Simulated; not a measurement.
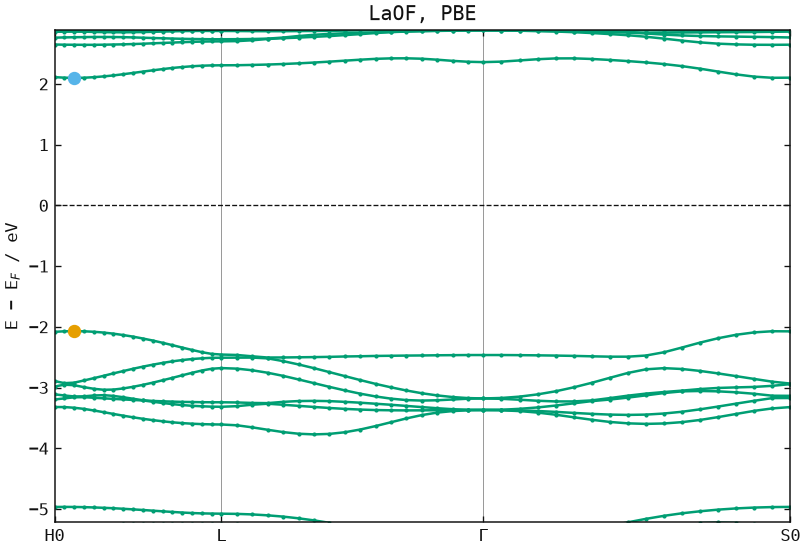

Band structure of LaOF, space group R-3m (No. 166), 6 atoms in the cell, a database entry, rescaled. Computed with an electronic-structure code: DFT with PBE, PAW plane waves, no spin polarisation, 7×7×4 k mesh, 420 eV cutoff, Fermi-Dirac smearing of 0.1 eV. Energies are counted from the Fermi level.

The bands leave a gap. The gap along this path is 4.17 eV and direct: both edges lie between H0 and L. The top valence band spans 0.4 eV and the lowest conduction band 0.3 eV. The direct gaps are 4.82 eV at Γ, 4.76 eV at L and 4.20 eV at H0.

The atoms aren't at rest in this cell (largest force 0.3 eV/Å), so the relaxed material can differ.

Cost: the run behind this (6 atoms in its input) needed 34 s (wall time) on one thread (processor not recorded). The program was a development build.
